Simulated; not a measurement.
# Relaxation around Sb on the Ga site in GaP

Sb on the Ga site in GaP, a crystal with space group F4̄3m: neutral, in a supercell of 54 atoms. The atoms were relaxed with r²SCAN.

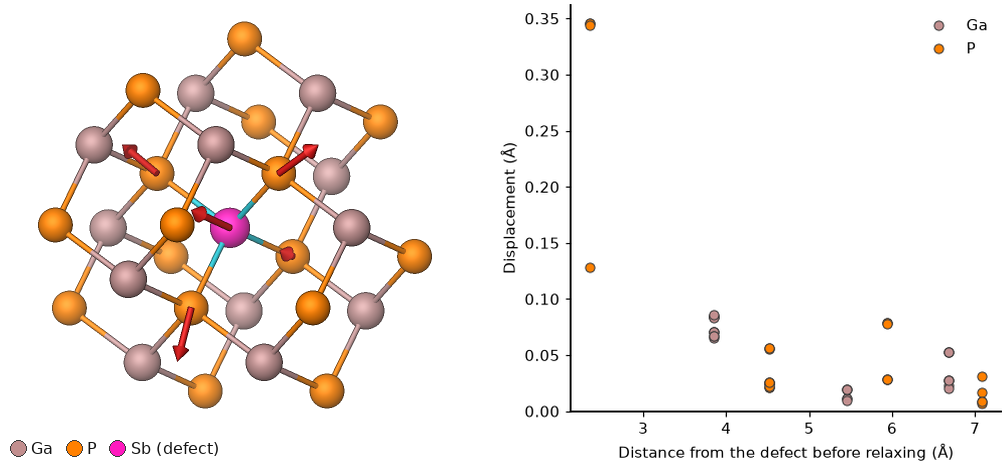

Left: the surroundings of the defect before relaxing, with arrows 4 times as long as the displacements. Right: how far each other atom moves.

The nearest neighbours of the Sb atom are four P. Their distance from it grows from 2.36 to 2.61 Å on average. Sb itself leaves the site's centre by 0.37 Å. The largest displacement of another atom is 0.35 Å; beyond 5.8 Å, half the shortest distance between a defect and its periodic image, no atom moves by more than 0.08 Å.

Measured cost: 17 min on 4 threads of Arm Neoverse V2, shared host (relaxation of atoms, r2SCAN, Ga26SbP27, 54 atoms, k-mesh 2×2×2, cutoff 500 eV).
